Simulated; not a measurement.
# Single-point calculation, with input and output: CoO

- system: CoO (R-3m, 2 atoms in the cell)
- method: DFT PBE+U, scalar-relativistic, plane waves, PAW, PAW set soft_1, Ueff = 3.32 eV on Co d, spin-polarised

The structure derives from a Materials Project entry. Figures and captions count atoms from 1; the log counts them from 0 in places.

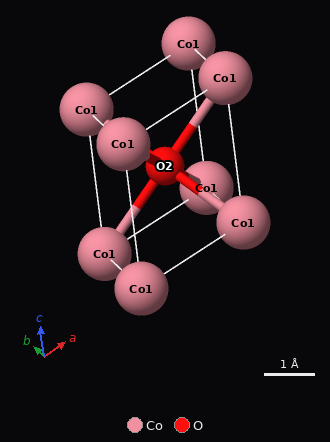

**Figure 1.** The input geometry (ball-and-stick view of the cell of the calculation, seen slightly off an axis; atoms are numbered from 1 in the order of the input).

Input:
```yaml
crystal:
  lattice:
    - [1.5368339232, 0.8872914793, 2.4730587429]
    - [-1.5368339232, 0.8872914793, 2.4730587429]
    - [0.0, -1.7745829585, 2.4730587429]
  atoms:
    - { symbol: Co, position: [0.0, 0.0, 0.0], spin: 2.88 }
    - { symbol: O, position: [0.5, 0.5, 0.5], spin: 0.24 }
basis:
  ecutwfc: 520.0
kpoints:
  mp_grid: { grid: [12, 12, 12] }
hamiltonian:
  xc: pbe
  pseudopotentials: { kind: paw, paw: { folder: soft_1 } }
  hubbard: { sites: [{ species: Co, l: d, u_eff: 3.32 }] }
scf:
  occupations: { method: gaussian, width: 0.05 }
output:
  forces: true
  stress: true
  eigenvalues: true
  populations: true
  write_density: true
  write_potential: true
  elf: true
  volumetric_format: npy
magnetization:
  spin_polarized: true
```

Run on 1 thread of Arm Neoverse N1, 98 GiB of memory available, shared host.

Launch command:
```bash
dft run input.yaml --threads 1 --pin off --max-ram 2048MiB --backend cpu --events-out ev --progress --plain --runs-dir out
```

Log:
```
Co: projections on atomic orbitals take those of the free atom [Ne] 3s2 3p6 3d7 4s2, of charge +0.00 (hamiltonian.pseudopotentials.projection_atoms); the dataset's partial waves leave at most 1.3e-6 of an orbital's norm unspanned inside its sphere
O: projections on atomic orbitals take those of the free atom [He] 2s2 2p4, of charge +0.00 (hamiltonian.pseudopotentials.projection_atoms); the dataset's partial waves leave at most 1.9e-8 of an orbital's norm unspanned inside its sphere
Engine: dft, aarch64-unknown-linux-gnu
Pseudopotentials: kind: paw
Pseudopotential: Co, paw, valence charge 17, recommended cutoff 420 eV (normal), [file]
Pseudopotential: O, paw, valence charge 6, recommended cutoff 420 eV (normal), [file]
Functional definition: PBE
  parameter kappa = 0.804
  parameter beta = 0.06672455060314922
  exchange = pbe_x(kappa = kappa, mu = beta*pi^2/3)
  correlation = pbe_c(beta = beta)
Crystal: 2 atoms, lattice volume = 20.234 Å³
Basis set: ecut = 520 eV, 537 PW (Γ), exchange–correlation on 48×48×48 points (8 copies of the dense FFT grid, shifted against one another)
Bands: 18, of which v1, the nominal top of the filled ones, is band 12 counted from 1 (11 counted from 0)
Symmetry: 12 space group operations
Space group: R-3m (ITA 166), of the structure as read, at distance tolerance 2.7e-5 Å
Magnetic group: BNS 166.97 (UNI 1327), of the structure as read, at distance tolerance 2.7e-5 Å
k-points: 189 of 1728
Non-local potential: Co, projectors of the file, l = 0: 3, l = 1: 2, l = 2: 3, l = 3: 1
Non-local potential: O, projectors of the file, l = 0: 2, l = 1: 2, l = 2: 1
PAW form: soft (Blöchl's): semilocal exchange-correlation on the pseudo side does not see the compensation charge
PAW one-centre angular grid: Co, 590 points (default); XC on 64 Gauss nodes
PAW one-centre angular grid: O, 110 points (default); XC on 64 Gauss nodes
Initial density: superposition of atomic densities (chi_scale 0.1, normalization cell, long waves kept (reshape's long-wave potential 0.00 eV rms))
Starting moments: Σ|m| = 3.12 μB on 2 of 2 sites
Initial wavefunctions: pseudopotential atomic-orbital guess
Functional: x = pbe(κ = 0.804, μ = 0.2195149727645171), c = pbe(β = 0.06672455060314922)
SCF iter   1: F=—  HF=-5692.316214 eV  |F-HF|=—  |Δ(HF+E_count)|=         —  Δρ=3.75e-1 (↑1.26e-1 ↓3.75e-1)  dr2=3.66e1  dr2_m=4.22e0  M=1.488 μB ∫|m|=1.488 μB  β_m=0.30  ethr=3.10e-3  ⟨swp⟩=5.5  Hψ=29995  notcnv=0
preconditioner: auto → none  [metal: Δε(μ)=0.001 eV  Ē_g=15.994 eV  σ=0.050 eV  W_gap=0.01  n_scr=8 (ndim 8)  ℏωp=32.0 eV  f_vac=0.000  D(μ)=4.73/eV (n_scr^D=100)  sad-step TF]
SCF iter   2: F=—  HF=-5690.433447 eV  |F-HF|=—  |Δ(HF+E_count)|=    1.88e0  Δρ=1.13e-1 (↑5.86e-2 ↓1.13e-1)  dr2=2.13e0  dr2_m=7.05e-1  M=3.000 μB ∫|m|=3.002 μB  β_m=0.30  ethr=3.10e-3  ⟨swp⟩=3.0  Hψ=18068  notcnv=0  defer=469
SCF iter   3: F=—  HF=-5690.205503 eV  |F-HF|=—  |Δ(HF+E_count)|=   2.28e-1  Δρ=5.90e-2 (↑3.68e-2 ↓5.90e-2)  dr2=3.04e-1  dr2_m=3.20e-1  M=3.000 μB ∫|m|=3.002 μB  β_m=1.00  ethr=3.10e-3  ⟨swp⟩=2.8  Hψ=14905  notcnv=0  defer=448
SCF iter   4: F=—  HF=-5690.258354 eV  |F-HF|=—  |Δ(HF+E_count)|=   5.29e-2  Δρ=1.65e-2 (↑8.45e-3 ↓1.65e-2)  dr2=5.73e-2  dr2_m=5.37e-3  M=2.982 μB ∫|m|=2.991 μB  β_m=0.30  ethr=1.32e-3  ⟨swp⟩=2.9  Hψ=15089  notcnv=0  defer=469
SCF iter   5: F=—  HF=-5690.412077 eV  |F-HF|=—  |Δ(HF+E_count)|=   1.54e-1  Δρ=1.17e-2 (↑5.17e-3 ↓1.17e-2)  dr2=3.60e-2  dr2_m=3.65e-3  M=3.000 μB ∫|m|=3.013 μB  β_m=0.30  ethr=2.49e-4  ⟨swp⟩=2.4  Hψ=11163  notcnv=0  defer=469
Mixer restart at iter 5: flushing history
spin-set hold released at iteration 5 (site moments contracting): the magnetisation degrees of freedom join the quasi-Newton model from the next iteration; the mixer history was flushed
SCF iter   6: F=—  HF=-5690.486041 eV  |F-HF|=—  |Δ(HF+E_count)|=   7.40e-2  Δρ=4.31e-3 (↑2.72e-3 ↓4.31e-3)  dr2=3.54e-3  dr2_m=8.07e-4  M=2.995 μB ∫|m|=3.008 μB  β_m=0.45  ethr=1.56e-4  ⟨swp⟩=2.5  Hψ=12974  notcnv=0  defer=468
SCF iter   7: F=—  HF=-5690.564195 eV  |F-HF|=—  |Δ(HF+E_count)|=   7.82e-2  Δρ=1.57e-2 (↑5.75e-3 ↓1.57e-2)  dr2=7.22e-2  dr2_m=5.23e-3  M=3.000 μB ∫|m|=3.018 μB  β_m=0.45  ethr=1.54e-5  ⟨swp⟩=2.2  Hψ=12834  notcnv=0  defer=468
SCF iter   8: F=—  HF=-5690.573578 eV  |F-HF|=—  |Δ(HF+E_count)|=   9.38e-3  Δρ=1.36e-3 (↑1.10e-3 ↓1.36e-3)  dr2=9.05e-5  dr2_m=2.19e-4  M=2.987 μB ∫|m|=3.005 μB  β_m=0.69  ethr=1.54e-5  ⟨swp⟩=2.0  Hψ=15125  notcnv=0  defer=468
SCF iter   9: F=—  HF=-5690.574060 eV  |F-HF|=—  |Δ(HF+E_count)|=   4.82e-4  Δρ=1.57e-3 (↑2.38e-4 ↓1.57e-3)  dr2=1.27e-4  dr2_m=1.33e-4  M=2.982 μB ∫|m|=3.000 μB  β_m=0.69  ethr=3.93e-7  ⟨swp⟩=2.1  Hψ=11603  notcnv=0  defer=468
SCF iter  10: F=—  HF=-5690.575092 eV  |F-HF|=—  |Δ(HF+E_count)|=   1.03e-3  Δρ=4.08e-3 (↑5.50e-4 ↓4.08e-3)  dr2=7.58e-4  dr2_m=8.19e-4  M=2.978 μB ∫|m|=2.996 μB  β_m=0.55  ethr=3.93e-7  ⟨swp⟩=2.4  Hψ=10600  notcnv=0  defer=468  recentre
SCF iter  11: F=—  HF=-5690.574081 eV  |F-HF|=—  |Δ(HF+E_count)|=   1.01e-3  Δρ=1.30e-3 (↑6.22e-4 ↓1.30e-3)  dr2=9.86e-5  dr2_m=1.14e-4  M=2.979 μB ∫|m|=2.996 μB  β_m=0.77  ethr=3.93e-7  ⟨swp⟩=1.7  Hψ=8617  notcnv=0  defer=468
SCF iter  12: F=—  HF=-5690.573991 eV  |F-HF|=—  |Δ(HF+E_count)|=   8.99e-5  Δρ=3.69e-4 (↑2.31e-4 ↓3.69e-4)  dr2=1.32e-5  dr2_m=1.34e-5  M=2.977 μB ∫|m|=2.994 μB  β_m=0.89  ethr=3.93e-7  ⟨swp⟩=2.0  Hψ=8010  notcnv=0  defer=468
SCF iter  13: F=—  HF=-5690.573994 eV  |F-HF|=—  |Δ(HF+E_count)|=   3.10e-6  Δρ=1.93e-4 (↑9.92e-5 ↓1.93e-4)  dr2=2.96e-6  dr2_m=3.20e-6  M=2.975 μB ∫|m|=2.992 μB  β_m=0.81  ethr=5.75e-8  ⟨swp⟩=2.0  Hψ=9722  notcnv=0  defer=468
SCF iter  14: F=—  HF=-5690.573995 eV  |F-HF|=—  |Δ(HF+E_count)|=   7.59e-7  Δρ=7.22e-5 (↑3.06e-5 ↓7.22e-5)  dr2=5.13e-7  dr2_m=3.45e-7  M=2.976 μB ∫|m|=2.993 μB  β_m=0.90  ethr=1.29e-8  ⟨swp⟩=2.1  Hψ=8518  notcnv=0  defer=468
SCF iter  15: F=—  HF=-5690.573995 eV  |F-HF|=—  |Δ(HF+E_count)|=   9.75e-8  Δρ=2.64e-5 (↑4.67e-6 ↓2.64e-5)  dr2=1.08e-7  dr2_m=2.58e-8  M=2.976 μB ∫|m|=2.993 μB  β_m=0.83  ethr=2.23e-9  ⟨swp⟩=2.3  Hψ=8733  notcnv=0  defer=468
SCF iter  16: F=-5690.573995 eV  HF=-5690.573995 eV  |F-HF|=1.75e-9  |Δ(HF+E_count)|=   3.70e-8  Δρ=4.23e-6 (↑3.15e-6 ↓4.23e-6)  dr2=3.21e-9  dr2_m=1.73e-9  M=2.976 μB ∫|m|=2.993 μB  ethr=4.35e-10  ⟨swp⟩=11.6  Hψ=39854  notcnv=0
SCF 1 converged in 16 iterations: F = -5690.573995 eV  dr2 = 3.21e-9
  greatest PAW one-centre occupation: 1.003 electrons in one spin orbital (limit 2), on the Co atom at site 0 (counted from 0), in its partial waves of l = 1
Following the negative reading down, search 1: the free energy F (with its fill's electron-count term) along its direction. At the converged state itself: F - F(close) = -9.095e-13 eV
  point 1 (+, 4.0e-4 eV away): F - F(close) = -2.341e-3 eV
  point 2 (+, 1.6e-3 eV away): F - F(close) = -8.817e-3 eV
  point 3 (+, 6.4e-3 eV away): F - F(close) = -3.087e-2 eV
  point 4 (+, 2.6e-2 eV away): F - F(close) = -8.945e-2 eV
  point 5 (+, 1.0e-1 eV away): F - F(close) = -1.574e-1 eV
  point 6 (+, 4.1e-1 eV away): F - F(close) = -1.833e-1 eV
  point 7 (+, 1.6e0 eV away): F - F(close) = -1.819e-1 eV
  point 8 (-, 2.6e-2 eV away): F - F(close) = -2.111e-1 eV
  point 9 (-, 1.0e-1 eV away): F - F(close) = -5.022e-1 eV
  point 10 (-, 4.1e-1 eV away): F - F(close) = -7.112e-1 eV
  point 11 (-, 1.6e0 eV away): F - F(close) = -8.029e-1 eV
  point 12 (-, 6.6e0 eV away): F - F(close) = -7.584e-1 eV
Initial density: handed on by an earlier stage of this run
Starting moments: Σ|m| = 3.12 μB on 2 of 2 sites; this step starts from the density that it was given
Initial wavefunctions: those handed on with the density
iter 1 solved again at ethr=1.03e-3 eV; its pass at ethr=3.10e-3 eV (dr2=2.37e-1 eV) is discarded
SCF iter   1: F=—  HF=-5691.464486 eV  |F-HF|=—  |Δ(HF+E_count)|=         —  Δρ=2.32e-2 (↑1.59e-2 ↓2.32e-2)  dr2=2.38e-1  dr2_m=5.16e-3  M=3.000 μB ∫|m|=3.009 μB  β_m=0.30  ethr=1.03e-3  ⟨swp⟩=1.0  Hψ=33256  notcnv=0
preconditioner: auto → none  [insulator: Δε(μ)=0.849 eV  Ē_g=15.958 eV  σ=0.050 eV  W_gap=1.00  n_scr=8 (ndim 8)  ℏωp=32.0 eV  f_vac=0.000  D(μ)=0.00/eV (n_scr^D=0)  ε∞_Penn≈5.0]
SCF iter   2: F=—  HF=-5691.422546 eV  |F-HF|=—  |Δ(HF+E_count)|=   4.19e-2  Δρ=9.55e-3 (↑4.00e-3 ↓9.55e-3)  dr2=1.93e-2  dr2_m=2.97e-3  M=3.000 μB ∫|m|=3.010 μB  β_m=0.27  ethr=1.03e-3  ⟨swp⟩=2.5  Hψ=11326  notcnv=0
SCF iter   3: F=—  HF=-5691.421391 eV  |F-HF|=—  |Δ(HF+E_count)|=   1.15e-3  Δρ=5.90e-3 (↑1.20e-3 ↓5.90e-3)  dr2=1.42e-3  dr2_m=2.01e-3  M=3.000 μB ∫|m|=3.010 μB  β_m=0.23  ethr=8.41e-5  ⟨swp⟩=2.0  Hψ=11681  notcnv=0  defer=614
SCF iter   4: F=—  HF=-5691.429031 eV  |F-HF|=—  |Δ(HF+E_count)|=   7.64e-3  Δρ=4.30e-3 (↑1.82e-3 ↓4.30e-3)  dr2=1.39e-3  dr2_m=1.05e-3  M=3.000 μB ∫|m|=3.009 μB  β_m=0.30  ethr=6.19e-6  ⟨swp⟩=2.3  Hψ=11526  notcnv=0  defer=614
SCF iter   5: F=—  HF=-5691.435597 eV  |F-HF|=—  |Δ(HF+E_count)|=   6.57e-3  Δρ=1.54e-3 (↑2.09e-4 ↓1.54e-3)  dr2=1.76e-4  dr2_m=1.17e-4  M=3.000 μB ∫|m|=3.009 μB  β_m=0.72  ethr=6.03e-6  ⟨swp⟩=2.0  Hψ=12369  notcnv=0  defer=614
SCF iter   6: F=—  HF=-5691.436159 eV  |F-HF|=—  |Δ(HF+E_count)|=   5.62e-4  Δρ=4.69e-4 (↑8.27e-5 ↓4.69e-4)  dr2=2.39e-5  dr2_m=1.36e-5  M=3.000 μB ∫|m|=3.009 μB  β_m=0.86  ethr=7.67e-7  ⟨swp⟩=2.0  Hψ=10870  notcnv=0  defer=614
SCF iter   7: F=—  HF=-5691.436186 eV  |F-HF|=—  |Δ(HF+E_count)|=   2.70e-5  Δρ=1.15e-4 (↑2.41e-5 ↓1.15e-4)  dr2=1.59e-6  dr2_m=6.66e-7  M=3.000 μB ∫|m|=3.009 μB  β_m=0.93  ethr=1.04e-7  ⟨swp⟩=2.0  Hψ=9055  notcnv=0  defer=614
iter 8 did not close the SCF: its close was put off for a magnetic moment that had not settled (scf_convergence_deferred on its scf_iter line)
SCF iter   8: F=-5691.436188 eV  HF=-5691.436188 eV  |F-HF|=3.09e-8  |Δ(HF+E_count)|=   2.35e-6  Δρ=2.86e-5 (↑1.11e-5 ↓2.86e-5)  dr2=6.93e-8  dr2_m=6.60e-8  M=3.000 μB ∫|m|=3.009 μB  β_m=0.96  ethr=4.35e-10  ⟨swp⟩=9.5  Hψ=45992  notcnv=0
SCF iter   9: F=-5691.436188 eV  HF=-5691.436188 eV  |F-HF|=8.58e-10  |Δ(HF+E_count)|=   2.99e-8  Δρ=2.60e-6 (↑2.60e-6 ↓1.42e-6)  dr2=1.04e-9  dr2_m=4.45e-10  M=3.000 μB ∫|m|=3.009 μB  ethr=3.02e-10  ⟨swp⟩=5.7  Hψ=35356  notcnv=0
SCF 2 converged in 9 iterations: F = -5691.436188 eV  dr2 = 1.04e-9
The result is that of the SCF that stage 1 started: 0.86 eV lower in free energy than the state whose close was followed first; 16 iterations were spent on what was left
Symmetry: 4 space group operations
k-points: 476 of 1728
Initial density: read from a saved state, or passed on in memory by an earlier SCF of this step, an earlier step, the calling program or the single point that the run made first
Initial wavefunctions: those read from a saved state, or passed on in memory by an earlier step or the calling program
iter 1 solved again at ethr=4.51e-12 eV; its pass at ethr=4.35e-6 eV (dr2=1.04e-9 eV) is discarded
SCF iter   1: F=—  HF=-5691.436188 eV  |F-HF|=—  |Δ(HF+E_count)|=         —  Δρ=2.60e-6 (↑2.60e-6 ↓1.42e-6)  dr2=1.04e-9  dr2_m=4.45e-10  M=3.000 μB ∫|m|=3.009 μB  ethr=4.51e-12  ⟨swp⟩=1.0  Hψ=100710  notcnv=0
preconditioner: auto → none  [insulator: Δε(μ)=1.171 eV  Ē_g=16.007 eV  σ=0.050 eV  W_gap=1.00  n_scr=8 (ndim 8)  ℏωp=32.0 eV  f_vac=0.000  D(μ)=0.00/eV (n_scr^D=0)  ε∞_Penn≈5.0]
SCF iter   2: F=—  HF=-5691.436188 eV  |F-HF|=—  |Δ(HF+E_count)|=   8.44e-7  Δρ=8.27e-5 (↑7.02e-5 ↓8.27e-5)  dr2=2.23e-6  dr2_m=1.21e-7  M=3.000 μB ∫|m|=3.009 μB  ethr=4.35e-6  ⟨swp⟩=2.0  Hψ=100078  notcnv=0
SCF iter   3: F=—  HF=-5691.436188 eV  |F-HF|=—  |Δ(HF+E_count)|=   8.66e-7  Δρ=1.51e-5 (↑1.10e-5 ↓1.51e-5)  dr2=8.75e-8  dr2_m=1.28e-9  M=3.000 μB ∫|m|=3.009 μB  ethr=4.35e-10  ⟨swp⟩=3.0  Hψ=59257  notcnv=0
SCF iter   4: F=-5691.436188 eV  HF=-5691.436188 eV  |F-HF|=1.19e-9  |Δ(HF+E_count)|=   2.18e-8  Δρ=1.85e-6 (↑1.75e-6 ↓1.85e-6)  dr2=1.32e-9  dr2_m=3.94e-11  M=3.000 μB ∫|m|=3.009 μB  ethr=4.35e-10  ⟨swp⟩=1.0  Hψ=38425  notcnv=0
an SCF along what the orbitals of the run's state read of its open shells (or to have them read: on a GPU, or by another smearing), with 8 of the crystal's symmetry operations given up (476 k-points in place of 189), reached no lower state that the run goes on to. This is no proof of a minimum
SCF converged after 9 iterations
Magnetization: 3.0000 μB (13.0000 up, 10.0000 down)
Absolute magnetization: 3.0058 μB (∫|ρ↑−ρ↓|, with the PAW one-centre terms)
Spin contamination: 0.0033 ħ² per cell (⟨S²⟩ above its minimum at these occupations)
Per-site moments (μB) at R_I (Å): [(2.614855711751121, 0.8921975042582246), (0.22145679299839693, 0.8921975042582246)]
Free energy (F): -5691.436188 eV
Harris-Foulkes:  -5691.436188 eV  (|F-HF|=8.58e-10)
Internal energy: -5691.436188 eV  (E = F + TS)
E sigma→0 (E₀):  -5691.436188 eV
Fermi energy:    13.118157 eV
--- Per-component energies (eV) ---
  E_band       = -335.752917
  E_kinetic    = 453.186354
  E_local      = -3316.643549  (includes V_loc(G=0)·N_el)
  E_nonlocal   = 493.541922
  E_hartree    = 1426.678195
  E_xc         = -160.291665
  E_vxc        = -205.290976  (∫ρ·V_xc dr)
  E_hubbard    = 0.492464  (on-site DFT+U / exact-exchange correction)
  E_vhub       = -11.086326  (the Hubbard potential's part of the band-sum identity)
  E_paw        = -1738.183328  (= ΣΔE_a)
  E_vpaw       = -602.817675  (= ΣTr[D̂ρ^β])
  E_aug_tail   = 0.000133  (compensation charges beyond the density's cutoff)
  E_ewald      = -2850.216713
  E_smearing   = -0.000000  (= −TS)
  E_closure    = 0.000000  (closes the sum)
  Σ components = -5691.436188   (vs F -5691.436188, Δ=0.00e0)
--- Forces (eV/Å), atoms counted from 1 ---
  atom   1  Co    -0.00000000     0.00000000     0.00000000
  atom   2  O     -0.00000000     0.00000000     0.00000000
  max |Σ_I F_I| component: 1.89e-29 eV/Å
--- Stress (GPa, compression-positive) ---
        0.018883       0.000000       0.000000
        0.000000       0.018883       0.000000
        0.000000       0.000000       0.021839
  P = ⅓ Tr σ = 0.0199 GPa (0.199 kbar)
--- Band table (eV; the first three rows and the last of 378) ---
  k-point 0 ↑: bands = ["-84.1879", "-47.9253", "-47.1924", "-47.1924", "-6.5389", "7.2424", "7.8315", "7.8315", "8.4714", "8.4714", "10.3673", "10.3673", "10.4000", "13.7025", "29.4397", "30.5706", "30.5706", "30.6065"]
  k-point 1 ↑: bands = ["-84.1877", "-47.9258", "-47.1942", "-47.1926", "-6.4706", "7.2354", "7.6775", "7.6841", "8.3349", "8.4694", "10.0257", "10.5916", "10.5931", "14.2471", "27.9352", "30.3106", "30.3271", "31.2821"]
  k-point 2 ↑: bands = ["-84.1873", "-47.9272", "-47.1990", "-47.1933", "-6.2777", "7.0816", "7.2960", "7.3932", "7.8898", "8.5446", "9.6554", "11.0448", "11.0882", "15.3522", "25.9297", "29.3616", "29.3703", "31.6335"]
  k-point 188 ↓: bands = ["-80.8990", "-44.4428", "-44.1419", "-44.1419", "-4.9519", "6.1369", "9.0561", "9.0561", "10.8311", "10.8311", "14.9973", "16.5944", "16.5944", "18.1799", "22.9776", "26.3302", "26.3302", "33.4481"]
Occupation matrices written to [file]
--- Löwdin populations: 2 sites ---
  site symbol       q [e]    m [muB]
     0     Co     15.7738     2.7281
     1      O      7.0915     0.2664
  spilling = 0.005857 (of n_electrons = 23.000000)
```

File populations.tsv:
```
# site	symbol	l	j	q_up	q_dn
# orbitals = lowdin
# n_electrons = 23.000000
# spilling = 0.005857
# projection_atom_Co: [Ne] 3s2 3p6 3d7 4s2
# projection_atom_O: [He] 2s2 2p4
0	Co	0_3S	-	0.999592	0.999624
0	Co	0_4S	-	0.262203	0.238015
0	Co	1_3P	-	2.999094	2.998706
0	Co	2_3D	-	4.990057	2.286539
1	O	0_2S	-	0.943755	0.912022
1	O	1_2P	-	2.735189	2.500484
```

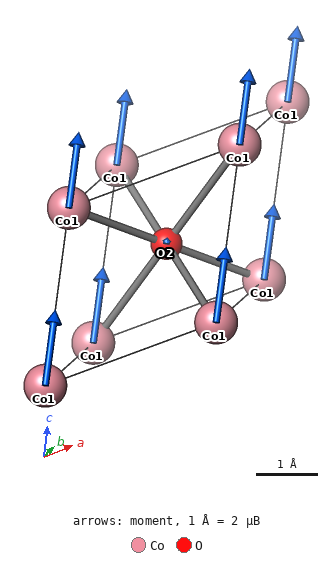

**Figure 2.** Magnetic moments of the sites as blue arrows (ball-and-stick view of the cell of the calculation, seen slightly off an axis; atoms are numbered from 1 in the order of the input); small moments hardly show. The run is collinear, so the axis drawn is arbitrary. Site moments: Co1 (2.61 μB); O2 (0.22 μB). They are counted near the atoms and needn't add up to the moment of the cell.

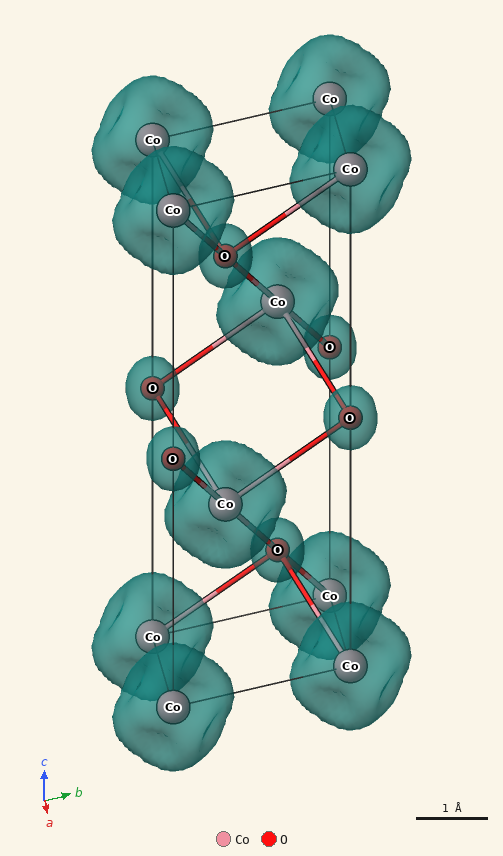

**Figure 3.** Isosurface of the magnetisation density (up minus down) at +0.2 e/Å³ (teal), seen at an oblique angle. Sticks mark near contacts. The outline is the cell set on symmetry axes. The cell of the calculation (2 atoms) carries 3.0 μB net. In a PAW calculation such maps are meaningful between the atoms, not at the nuclei.

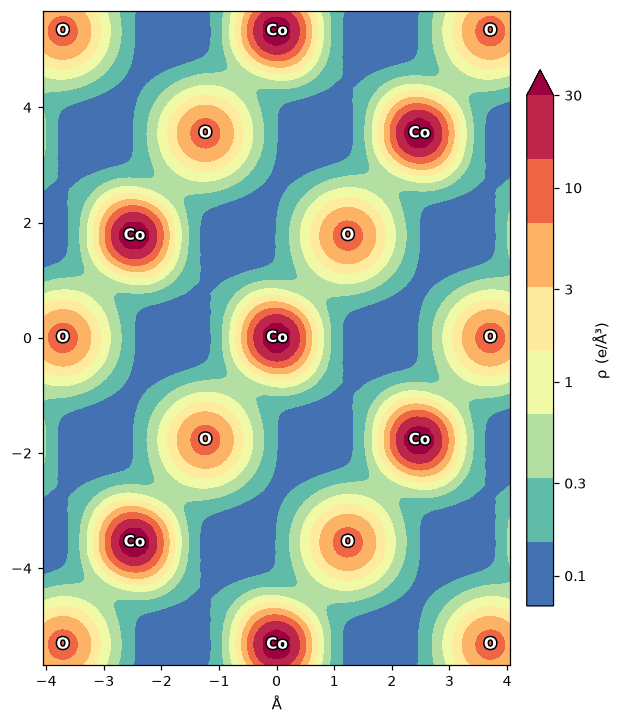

**Figure 4.** Valence pseudo-density on the (110) plane of the conventional cell. Atoms in the plane: Co and O. Co–O (2.16 Å): the density is about 0.39 e/Å³ at the midpoint. Away from the nuclei the density in this plane falls to 0.07 e/Å³ at its lowest.

Key numbers:

| quantity | value |
| --- | --- |
| outcome | converged |
| space group (tolerance 0.01 Å) | R-3m (166) |
| electrons treated | 23 |
| free energy | −5691.4362 eV |
| Fermi energy | 13.118 eV |
| gap on the k-point mesh | 1.17 eV |
| net moment of the cell | 3.00 μB |
| integrated absolute moment | 3.01 μB |
| pressure | 0.02 GPa |
| largest force (length of the vector) | under 0.001 eV/Å |
| wall time | 4.2 min |
| peak memory | 1.4 GiB |

Notes:

The electronic state found may not be the lowest one. The program warns: a screening estimate came out negative during mixing.
